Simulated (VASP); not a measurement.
# Bi2Te3 (Tellurobismuthite): the relaxed cell at several levels

Which functional gives the lattice of Bi2Te3 (Tellurobismuthite) as experiment finds it, and is a dearer one worth its cost? The levels: LDA, PBEsol, PBE, r2SCAN, PBE + D3(BJ), r2SCAN + rVV10, optB86b-vdW and PBE + D4. LASPH is on for some levels and off for others; the table marks which. The start is a cell from a database of measured crystal structures.

Main program and level: VASP 6.6.1; LDA; plane waves and PAW (Bi_d, Te), in the first sound run; inputs show where later runs differ.

The experiments to compare with:

“Unexplored photoluminescence from bulk and mechanically exfoliated few layers of Bi2Te3” (2018, pmc:6004008) reports for Bi2Te3, rhombohedral tetradymite-type layered structure, by powder XRD, Rietveld refinement (powder from self-flux grown single crystal, 300 K): lattice constant a (a, hexagonal setting) 4.3866 ± 0.0002 Å [measurement temperature not stated; room temperature presumed]; lattice constant c (c, hexagonal setting) 30.4978 ± 0.0013 Å [measurement temperature not stated; room temperature presumed].

This is a report of a sequence of runs, with most program output left out.

## (1) The structure

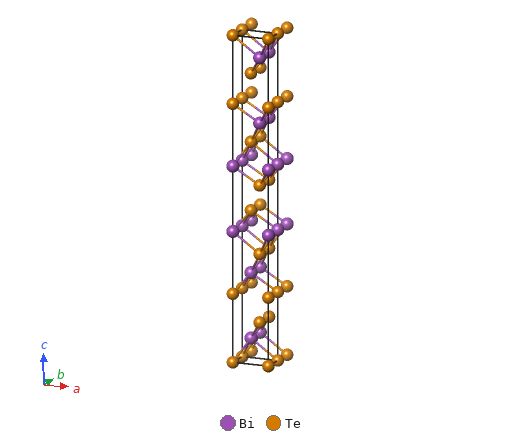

The starting structure, seen slightly off an axis (bismuth purple, tellurium orange). 1×2×1 cells are drawn. This picture shows the conventional cell, with its axes. Bonds to atoms that aren't drawn are left out. Some periodic images of atoms are drawn too.

As a file:

```cif
data_structure
_symmetry_space_group_name_H-M 'P 1'
_symmetry_Int_Tables_number 1
_cell_length_a 4.3860
_cell_length_b 4.3860
_cell_length_c 10.4763
_cell_angle_alpha 90.000
_cell_angle_beta 102.083
_cell_angle_gamma 120.000
_cell_volume 169.36
loop_
_atom_site_label
_atom_site_type_symbol
_atom_site_fract_x
_atom_site_fract_y
_atom_site_fract_z
_atom_site_occupancy
Bi1 Bi 0.80000 0.40000 0.20000 1
Bi2 Bi 0.20000 0.60000 0.80000 1
Te3 Te 0.00000 0.00000 0.00000 1
Te4 Te 0.41900 0.20950 0.62850 1
Te5 Te 0.58100 0.79050 0.37150 1
```

## (2) Relaxation with LDA

The start need not lie at this functional's minimum. ISIF = 3 frees volume, shape and positions, and EDIFFG sets the threshold on forces and stress at which the search stops. LDA, the lowest rung, knows the local density alone.

Input file INCAR:

```
SYSTEM = Bi2Te3
PREC = Accurate
ENCUT = 520
EDIFF = 1E-06
NELM = 100
ISMEAR = -1
SIGMA = 0.05
LREAL = .FALSE.
ALGO = Normal
GGA = CA
NBANDS = 30
LORBIT = 11
LWAVE = .FALSE.
LCHARG = .FALSE.
KPAR = 4
IBRION = 2
NSW = 60
ISIF = 3
EDIFFG = -0.01
```

Input file POSCAR:

```
Bi2Te3
1.0
   -4.3860000000      0.0000000000      0.0000000000
    2.1930000000     -3.7983874210      0.0000000000
    2.1930000000      1.2661291403     10.1656666667
Bi Te
2 3
Direct
    0.8000000000      0.4000000000      0.2000000000
    0.2000000000      0.6000000000      0.8000000000
    0.0000000000      0.0000000000      0.0000000000
    0.4190000000      0.2095000000      0.6285000000
    0.5810000000      0.7905000000      0.3715000000
```

Input file KPOINTS:

```
Automatic mesh
0
Gamma
7 7 7
0 0 0
```

PAW data sets: Bi_d and Te (PBE family, release 64).

Started as:

```bash
mpirun -np 4 vasp_std
```

Wall time 6.2 min (4 MPI ranks of Intel Xeon Platinum 8259CL at 2.50GHz (Skylake/Cascade Lake), shared host); peak memory 1.6 GiB.

The gap is read on the k-mesh alone, so it is an upper bound where the band edges lie off the mesh. The PAW data sets were made with PBE, though LDA sets exist; this is a small mismatch. The run keeps the 12 symmetry operations of its start, so it cannot find a distortion of lower symmetry.

The steps of the relaxation:

```
step  energy less that of the first step (eV)  largest force (eV/Å)  pressure (GPa)  volume (Å³)
   1                                   0.0000                0.1373           -1.54       169.36
   2                                  -0.0108                0.2310            1.24       161.50
   3                                  -0.0237                0.0694           -0.02       164.75
   4                                  -0.0237                0.0739            0.00       164.66
   5                                  -0.0246                0.0550            0.02       164.51
   6                                  -0.0252                0.0410            0.03       164.24
   7                                  -0.0255                0.0356           -0.02       164.38
   8                                  -0.0257                0.0255           -0.12       164.63
   9                                  -0.0258                0.0175           -0.10       164.51
  10                                  -0.0260                0.0302            0.04       164.14
  11                                  -0.0260                0.0285            0.02       164.20
  12                                  -0.0261                0.0247           -0.02       164.18
  13                                  -0.0262                0.0133           -0.02       164.11
  14                                  -0.0262                0.0104           -0.05       163.98
  15                                  -0.0263                0.0062           -0.03       164.05
```

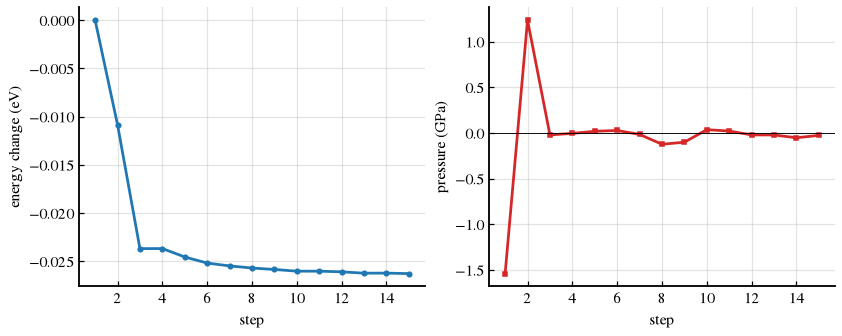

Energy and pressure along the relaxation.

```
conventional cell, symmetrised  before   after  change
                         a (Å)   4.386   4.362  -0.6 %
                         b (Å)   4.386   4.362  -0.6 %
                         c (Å)  30.497  29.873  -2.0 %
              volume (Å³/atom)   33.87   32.81  -3.1 %
```

The atoms that moved most (Å, as changes of fractional coordinates times the final cell):

```
atom     dx     dy      dz  length
 Te4  0.000  0.000  -0.024   0.024
 Te5  0.000  0.000   0.024   0.024
 Bi2  0.000  0.000  -0.010   0.010
 Bi1  0.000  0.000   0.010   0.010
```

Final coordinates:

```
Bi Te
1.0
    -4.36157    0.00000    0.00000
     2.18078   -3.77723    0.00000
     2.18078    1.25908    9.95762
Bi Te
2 3
Direct
  0.80070 0.40035 0.20105
  0.19930 0.59965 0.79895
  0.00000 0.00000 0.00000
  0.41740 0.20870 0.62610
  0.58260 0.79130 0.37390
```

This step gave:

| Property | Result |
| --- | --- |
| electrons | 48 |
| bands | 30 |
| irreducible k-points | 44 |
| symmetry operations | 12 |
| free energy (TOTEN) | -21.70 eV |
| energy at zero smearing | -21.70 eV |
| Fermi energy | 6.431 eV |
| pressure | -0.02644 GPa |
| metallic | no |
| valence top at k | 0, 0, 0 |
| conduction bottom at k | 0, 0, 0 |
| least direct gap at k | 0, 0, 0 |
| SCF cycles over all ionic steps | 93 |
| gap on the k-mesh | 0.1374 eV |
| least direct gap on the k-mesh | 0.1374 eV |

It ends with a largest force of 0.006 eV/Å and a pressure of -0.03 GPa. The volume lies -3.1 % from that of the database's start, which holds the thermal and zero-point expansion of its experiment. LDA is known to overbind. The conventional cell has a = 4.362 and c = 29.873 Å.

## (3) Relaxation with PBEsol

This step: PBEsol; plane waves and PAW (Bi_d, Te) (VASP 6.6.1).

PBEsol restores the gradient expansion of exchange and is tuned for the cells of solids.

INCAR: that of step 2 with these lines changed.

```diff
@@ -9,3 +9,3 @@
 ALGO = Normal
-GGA = CA
+GGA = PS
 NBANDS = 30
```

POSCAR is that of step 2.

KPOINTS is that of step 2.

Started as:

```bash
mpirun -np 4 vasp_std
```

It took 2.8 min on 4 MPI ranks; peak memory 1.8 GiB; 11 min of CPU time.

The PAW data sets were made with PBE, which is usual practice but a small mismatch for other functionals.

The steps of the relaxation:

```
step  energy less that of the first step (eV)  largest force (eV/Å)  pressure (GPa)  volume (Å³)
   1                                   0.0000                0.0954           -0.58       169.36
   2                                  -0.0022                0.0573            0.44       166.38
   3                                  -0.0038                0.0150            0.02       167.54
   4                                  -0.0040                0.0106            0.02       167.58
   5                                  -0.0042                0.0006            0.00       167.66
```

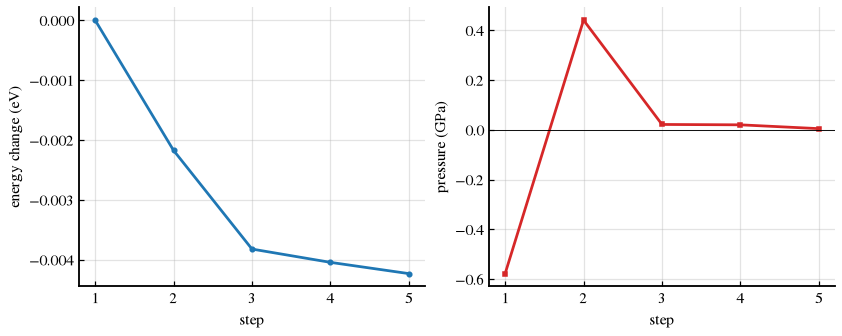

Energy and pressure along the relaxation.

```
conventional cell, symmetrised  before   after  change
                         a (Å)   4.386   4.382  -0.1 %
                         b (Å)   4.386   4.382  -0.1 %
                         c (Å)  30.497  30.242  -0.8 %
              volume (Å³/atom)   33.87   33.53  -1.0 %
```

Final coordinates:

```cif
data_structure
_symmetry_space_group_name_H-M 'P 1'
_symmetry_Int_Tables_number 1
_cell_length_a 4.3823
_cell_length_b 4.3823
_cell_length_c 10.3932
_cell_angle_alpha 90.000
_cell_angle_beta 102.171
_cell_angle_gamma 120.000
_cell_volume 167.66
loop_
_atom_site_label
_atom_site_type_symbol
_atom_site_fract_x
_atom_site_fract_y
_atom_site_fract_z
_atom_site_occupancy
Bi1 Bi 0.79993 0.39997 0.19990 1
Bi2 Bi 0.20007 0.60003 0.80010 1
Te3 Te 0.00000 0.00000 0.00000 1
Te4 Te 0.41924 0.20962 0.62886 1
Te5 Te 0.58076 0.79038 0.37114 1
```

Numbers from this step:

- free energy (TOTEN): -20.30 eV
- energy at zero smearing: -20.30 eV
- Fermi energy: 6.288 eV
- pressure: 0.004479 GPa
- SCF cycles over all ionic steps: 40
- gap on the k-mesh: 0.1972 eV
- least direct gap on the k-mesh: 0.1972 eV

It ends at 33.53 Å³/atom, -1.0 % from the start, with 0.00 GPa left. The conventional cell has a = 4.382 and c = 30.242 Å.

## (4) Relaxation with PBE

This step: PBE; plane waves and PAW (Bi_d, Te) (VASP 6.6.1).

PBE, the usual starting point, adds the gradient of the density.

INCAR: that of step 3 with these lines changed.

```diff
@@ -9,3 +9,3 @@
 ALGO = Normal
-GGA = PS
+GGA = PE
 NBANDS = 30
```

POSCAR is that of step 3.

KPOINTS is that of step 3.

Started as:

```bash
mpirun -np 4 vasp_std
```

Elapsed: 8 min, on 4 MPI ranks; peak memory 1.8 GiB.

The bonds form layers, held to each other by dispersion, which PBE lacks, so the spacing between them is unreliable.

Step by step:

```
step  energy less that of the first step (eV)  largest force (eV/Å)  pressure (GPa)  volume (Å³)
   1                                   0.0000                0.0277            1.89       169.36
   2                                  -0.0276                0.3450           -0.89       179.34
   3                                  -0.0371                0.2420            0.00       175.86
   4                                  -0.0426                0.1732           -0.01       176.35
   5                                  -0.0462                0.1156            0.02       177.25
   6                                  -0.0462                0.1036            0.00       177.18
   7                                  -0.0481                0.0940            0.04       177.34
   8                                  -0.0526                0.0648            0.06       177.82
   9                                  -0.0581                0.0107            0.13       178.78
  10                                  -0.0562                0.1171            0.35       180.70
  11                                  -0.0592                0.0456            0.21       179.55
  12                                  -0.0605                0.0605           -0.11       181.18
  13                                  -0.0605                0.0581           -0.11       181.11
  14                                  -0.0615                0.0232           -0.04       181.26
  15                                  -0.0618                0.0045            0.00       181.35
```

```
conventional cell, symmetrised  before   after  change
                         a (Å)   4.386   4.451  +1.5 %
                         b (Å)   4.386   4.451  +1.5 %
                         c (Å)  30.497  31.704  +4.0 %
              volume (Å³/atom)   33.87   36.27  +7.1 %
```

The atoms that moved most (Å, as changes of fractional coordinates times the final cell):

```
atom     dx     dy      dz  length
 Te5  0.000  0.000  -0.153   0.153
 Te4  0.000  0.000   0.153   0.153
 Bi1  0.000  0.000  -0.063   0.063
 Bi2  0.000  0.000   0.063   0.063
```

Final coordinates:

```
Bi Te
1.0
    -4.45147    0.00000    0.00000
     2.22573   -3.85508    0.00000
     2.22573    1.28503   10.56794
Bi Te
2 3
Direct
  0.79604 0.39802 0.19406
  0.20396 0.60198 0.80594
  0.00000 0.00000 0.00000
  0.42868 0.21434 0.64302
  0.57132 0.78566 0.35698
```

It ends at 36.27 Å³/atom, +7.1 % from the start, with 0.00 GPa left. The conventional cell has a = 4.451 and c = 31.704 Å.

## (5) Relaxation with r2SCAN

This step: r2SCAN; plane waves and PAW (Bi_d, Te) (VASP 6.6.1).

r2SCAN adds the kinetic-energy density, costs more than a GGA and is run with LASPH.

INCAR: that of step 4 with these lines changed.

```diff
@@ -9,3 +9,4 @@
 ALGO = Normal
-GGA = PE
+METAGGA = R2SCAN
+LASPH = .TRUE.
 NBANDS = 30
```

POSCAR is that of step 4.

KPOINTS is that of step 4.

Started as:

```bash
mpirun -np 4 vasp_std
```

The job ended after 31 min (4 MPI ranks).

The run was stopped at its time limit, by a STOPCAR file.

By then 14 ionic steps had been finished.

More ranks or a longer limit would be the way on, or going on from the last geometry.

## (6) Relaxation with PBE + D3(BJ)

This step: PBE with D3(BJ); plane waves and PAW (Bi_d, Te) (VASP 6.6.1).

A dispersion term adds the long-range attraction that semilocal functionals lack. D3 with Becke-Johnson damping keeps a finite attraction at short range.

INCAR: that of step 5 with these lines changed.

```diff
@@ -9,4 +9,4 @@
 ALGO = Normal
-METAGGA = R2SCAN
-LASPH = .TRUE.
+GGA = PE
+IVDW = 12
 NBANDS = 30
```

POSCAR is that of step 5.

KPOINTS is that of step 5.

Started as:

```bash
mpirun -np 4 vasp_std
```

Wall time 7.1 min (4 MPI ranks); peak memory 1.9 GiB; 23 min of CPU time.

It ends at 33.62 Å³/atom, -0.7 % from the start, with -0.03 GPa left. The conventional cell has a = 4.388 and c = 30.249 Å. Against plain PBE, the dispersion term moves a by -1.4 % and c by -4.6 %.

## (7) Relaxation with r2SCAN + rVV10

This step: r2SCAN with rVV10; plane waves and PAW (Bi_d, Te) (VASP 6.6.1).

LUSE_VDW switches on a nonlocal correlation term for dispersion.

INCAR: that of step 6 with these lines changed.

```diff
@@ -9,4 +9,8 @@
 ALGO = Normal
-GGA = PE
-IVDW = 12
+METAGGA = R2SCAN
+LUSE_VDW = .TRUE.
+IVDW_NL = 2
+BPARAM = 11.95
+CPARAM = 0.0093
+LASPH = .TRUE.
 NBANDS = 30
```

POSCAR is that of step 6.

KPOINTS is that of step 6.

Started as:

```bash
mpirun -np 4 vasp_std
```

It took 31 min on 4 MPI ranks.

The run was stopped at its time limit, by a STOPCAR file.

By then 6 ionic steps had been finished.

More ranks or a longer limit would be the way on, or going on from the last geometry.

## (8) Relaxation with optB86b-vdW

This step: optB86b-vdW; plane waves and PAW (Bi_d, Te) (VASP 6.6.1).

optB86b-vdW pairs nonlocal correlation with a less repulsive exchange of B86b form.

INCAR: that of step 7 with these lines changed.

```diff
@@ -9,7 +9,7 @@
 ALGO = Normal
-METAGGA = R2SCAN
+GGA = MK
+AGGAC = 0
 LUSE_VDW = .TRUE.
-IVDW_NL = 2
-BPARAM = 11.95
-CPARAM = 0.0093
+PARAM1 = 0.1234
+PARAM2 = 1
 LASPH = .TRUE.
```

POSCAR is that of step 7.

KPOINTS is that of step 7.

Started as:

```bash
mpirun -np 4 vasp_std
```

Run time: 26 min. Hardware: 4 MPI ranks; peak memory 3.7 GiB.

It ends at 34.58 Å³/atom, +2.1 % from the start, with 0.00 GPa left. The conventional cell has a = 4.418 and c = 30.680 Å.

## (9) Relaxation with PBE + D4

This step: PBE with D4; plane waves and PAW (Bi_d, Te) (VASP 6.6.1).

D4 lets the coefficients depend on atomic charges too.

INCAR: that of step 8 with these lines changed.

```diff
@@ -9,8 +9,4 @@
 ALGO = Normal
-GGA = MK
-AGGAC = 0
-LUSE_VDW = .TRUE.
-PARAM1 = 0.1234
-PARAM2 = 1
-LASPH = .TRUE.
+GGA = PE
+IVDW = 13
 NBANDS = 30
```

POSCAR is that of step 8.

KPOINTS is that of step 8.

Started as:

```bash
mpirun -np 4 vasp_std
```

It took 5.8 min on 4 MPI ranks; peak memory 1.8 GiB; 23 min of CPU time.

It ends at 33.60 Å³/atom, -0.8 % from the start, with -0.01 GPa left. The conventional cell has a = 4.387 and c = 30.240 Å. Against plain PBE, the dispersion term moves a by -1.5 % and c by -4.6 %.

## (10) The cells as a table

This step: relaxed cells at several levels; plane waves and PAW (VASP 6.6.1).

Derived from the runs above.

Lengths are those of the conventional cell; cost is the wall time of each run, as given at its step, times its ranks, without the set-up around it; LASPH differs between rows, which moves results and costs too. Results by level, by row:

```
       level  volume (Å³/atom)  change from the start (%)  a (Å)  c (Å)  cost (core minutes)  LASPH
         LDA             32.81                       -3.1  4.362  29.87                 24.8    off
      PBEsol             33.53                         -1  4.382  30.24                 11.3    off
         PBE             36.27                        7.1  4.451   31.7                 31.8    off
PBE + D3(BJ)             33.62                       -0.7  4.388  30.25                 28.5    off
 optB86b-vdW             34.58                        2.1  4.418  30.68                  105     on
    PBE + D4              33.6                       -0.8  4.387  30.24                 23.1    off
```

## (11) Summary of results

- volume, LDA: 32.81 Å³/atom
- volume, PBEsol: 33.53 Å³/atom
- volume, PBE: 36.27 Å³/atom
- volume, PBE + D3(BJ): 33.62 Å³/atom
- volume, optB86b-vdW: 34.58 Å³/atom
- volume, PBE + D4: 33.60 Å³/atom

In words: For Bi2Te3 (Tellurobismuthite) the levels give volumes between 32.81 Å³/atom (LDA) and 36.27 Å³/atom (PBE), a spread of 10.5 %, while the cost of the finished runs spans a factor of 9.3. Within 1 % of experiment on every length: PBEsol, PBE + D3(BJ), optB86b-vdW and PBE + D4. The nearest, optB86b-vdW, took 9.3 times the core time of PBEsol and lowers the largest miss from 0.84 to 0.72 %. Thermal and zero-point expansion, often some tenths of a per cent in length, bear on this order: with the measured lengths lowered by an assumed 0.4 % the nearest becomes PBE + D3(BJ). The costs hold the number of ionic steps as well as the price of the functional. Adding D3(BJ) to PBE changes the volume by -7.3 % (a by -1.4 % and c by -4.6 %). Adding D4 to PBE changes the volume by -7.4 % (a by -1.5 % and c by -4.6 %). Within 0.02 Å all end in space group R-3m; the runs can't lower the symmetry of the start. Spin-orbit coupling is left out. LASPH is on for some levels and off for others, so differences between them are not the functional's alone. Not obtained: r2SCAN, because the run hit its time limit. Not obtained: r2SCAN + rVV10, because the run hit its time limit. Each is a single relaxation on the plane waves of the start cell, so larger changes of volume carry a basis-set error that was not tested here.

Comparison with the measured values:

| quantity | measured | LDA | PBEsol | PBE | PBE + D3(BJ) | optB86b-vdW | PBE + D4 |
| --- | --- | --- | --- | --- | --- | --- | --- |
| lattice constant a (Å) | 4.3866 | 4.362 (-0.6 %) | 4.382 (-0.1 %) | 4.451 (+1.5 %) | 4.388 (+0.0 %) | 4.418 (+0.7 %) | 4.387 (+0.0 %) |
| lattice constant c (Å) | 30.4978 | 29.873 (-2.0 %) | 30.242 (-0.8 %) | 31.704 (+4.0 %) | 30.249 (-0.8 %) | 30.680 (+0.6 %) | 30.240 (-0.8 %) |

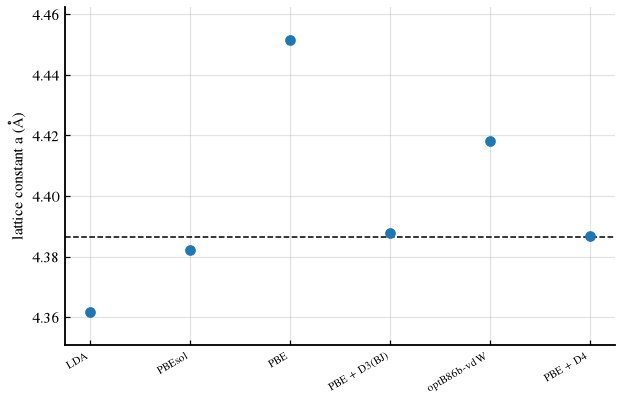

The lattice constant a by level; the dashed line is the measured value.

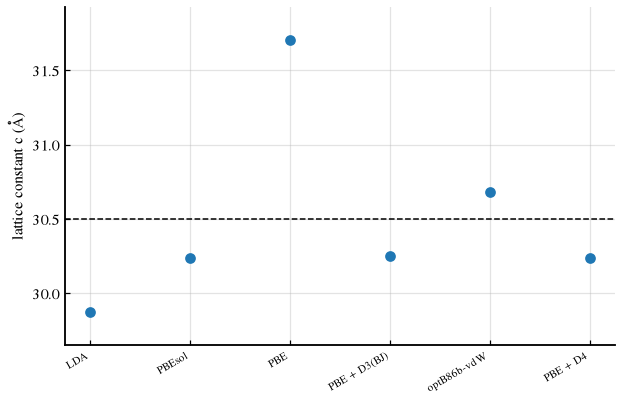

The lattice constant c by level; the dashed line is the measured value.

Measured values from pmc:6004008 (2018).

**Verdict.** For the lattice constant a, of the levels listed nearest comes PBE + D4 (+0.0 %, good agreement) and farthest PBE (+1.5 %, fair agreement). For the lattice constant c, of the levels listed nearest comes optB86b-vdW (+0.6 %, good agreement) and farthest PBE (+4.0 %, a clear miss). The grades are ours: good and fair within 0.7 and 1.5 % for the lattice constant a and 0.8 and 2 % for the lattice constant c. Zero-point motion and thermal expansion (measured at up to 300 K) are not in the computed lattice constants.

[Lines on the potential files, build, host, timing and source positions are cut from VASP's logs without a mark.]

[Logs are printed without paths, hosts, clocks, repeated set-up lines and the standing remarks that a program may print on its own settings, such as how far it seeks lower states.]

[Hosts, paths, dates, database ids (printed as entryN), source tags and the programs' standing remarks are cut or masked in the printed files.]

[A measured line is paired with the nearest computed mode of its activity, which favours agreement.]

[In band tables of VASP the shares of atoms and orbitals are scaled to a sum of 1 inside the atoms' spheres.]
